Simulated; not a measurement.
# CO: geometry relaxation

System: CO.
Method: RKS PBE0-D4/def2-TZVP.

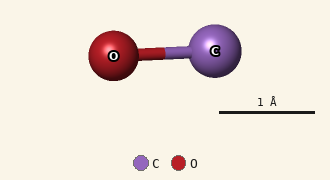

The input geometry (ball-and-stick view, seen at a tilt).

### Input
```yaml
crystal:
  periodic: [false, false, false]
  atoms:
    - {symbol: C, position_ang: [-0.367092, -0.424686, -2.446853]}
    - {symbol: O, position_ang: [-0.332188, -0.110846, -3.524683]}
basis:
  gaussian: {orbitals: def2-TZVP}
hamiltonian: {xc: pbe0, dispersion: d4}
relax: {f_tol: 0.005, max_steps: 200}
```

Command:
```bash
dft run in.yaml --threads 4 --pin off --events-out ev --progress --plain --max-ram 9574MiB
```

### What the program printed
```
Functional definition: PBE0
  name "PBE0"
  cite "Adamo & Barone, J. Chem. Phys. 110, 6158 (1999) doi:10.1063/1.478522"
  cite "Perdew, Burke & Ernzerhof, Phys. Rev. Lett. 77, 3865 (1996) doi:10.1103/PhysRevLett.77.3865"
  parent pbe
  parameter a = 0.25
  parameter kappa = 0.804
  parameter beta = 0.06672455060314922
  exchange = (1 - a)*pbe_x(kappa = kappa, mu = beta*pi^2/3) + a*exact_x
  correlation = pbe_c(beta = beta)
331 factors; their error is unknown
mean field evaluation 1: about -3079.5648 eV, gradient 3.3e1 eV
mean field evaluation 2: about -3075.8268 eV, gradient 5.7e1 eV
mean field evaluation 4: about -3081.1592 eV, gradient 6.3e-1 eV
mean field evaluation 8: about -3081.1718 eV, gradient 1.5e-1 eV
mean field -3081.17184063 eV, -113.2309766500 hartree, gradient 2.3e-5 eV, S^2 0.000000; 0 other end points of the search recorded, 0 dependent functions left out
the calculation of the forces begins
reference -3081.17185658 eV, -113.2309772361 hartree; 7, 7 occupied and 55, 55 virtual orbitals, 331 factors
relax step   1: F+E_penalty+E_count = -3081.18044026 eV  Δ(F+E_penalty+E_count) = +0.000e0 eV  max|allowed force component| = 3.059e-2 eV/Å  Δτ_max = 0.0000 Å  (23 SCF iters, accepted)
these checks for a lower state are left out or cut short: starts, cluster_reference, orbital_swaps, neighbouring_geometries, increment
331 factors; their error is unknown
mean field evaluation 16: about -3081.1600 eV, gradient 1.6e-1 eV
mean field -3081.17184466 eV, -113.2309767981 hartree, gradient 1.9e-5 eV, S^2 0.000000; 0 other end points of the search recorded, 0 dependent functions left out
the calculation of the forces begins
reference -3081.17186061 eV, -113.2309773841 hartree; 7, 7 occupied and 55, 55 virtual orbitals, 331 factors
relax step   2: F+E_penalty+E_count = -3081.18044427 eV  Δ(F+E_penalty+E_count) = -4.009e-6 eV  max|allowed force component| = 5.543e-4 eV/Å  Δτ_max = 0.0001 Å  (28 SCF iters, accepted)
331 factors; their error is unknown
mean field evaluation 32: about -3075.8170 eV, gradient 5.7e1 eV
mean field -3081.17184466 eV, -113.2309767981 hartree, gradient 1.9e-5 eV, S^2 0.000000; 1 other end points of the search recorded, 0 dependent functions left out
the calculation of the forces begins
reference -3081.17186061 eV, -113.2309773841 hartree; 7, 7 occupied and 55, 55 virtual orbitals, 331 factors
Total energy: -3081.18046022 eV, -113.2312934138 hartree
Atom 0 at    -0.367096    -0.424722    -2.446730 Å, force     0.000018     0.000161    -0.000554 eV/Å
Atom 1 at    -0.332184    -0.110810    -3.524806 Å, force    -0.000018    -0.000161     0.000554 eV/Å
Dipole moment:     0.000826     0.007431    -0.025520 e Å
```

### Trajectory as extended XYZ (Å, eV, eV/Å), 2 frames, from step=1 to step=2
```
2
Properties=species:S:1:pos:R:3:forces:R:3 step=1 energy=-3081.18044
C    -0.3671   -0.4247   -2.4469   -0.0010  -0.0089   0.0306
O    -0.3322   -0.1108   -3.5247    0.0010   0.0089  -0.0306
2
Properties=species:S:1:pos:R:3:forces:R:3 step=2 energy=-3081.18044
C    -0.3671   -0.4247   -2.4467    0.0000   0.0002  -0.0006
O    -0.3322   -0.1108   -3.5248    0.0000  -0.0002   0.0006
```

### Key numbers

- outcome: converged
- total energy: −3081.1805 eV
- mean-field energy: −3081.1719 eV
- dispersion energy: −0.0086 eV
- SCF solution under orbital rotations: stable
- largest force (length of the vector) at the end: 0.001 eV/Å
- dipole moment: 0.13 D
- hardware: 4 threads of AMD EPYC, 15 GiB of memory available, shared host
- peak memory: 0.43 GiB

Timing: the PBE0-D4/def2-TZVP relaxation behind this (2 atoms in its input) took 0.35 s of wall time on 4 threads of AMD EPYC 9R45. The machine was shared, and the program was a development build.
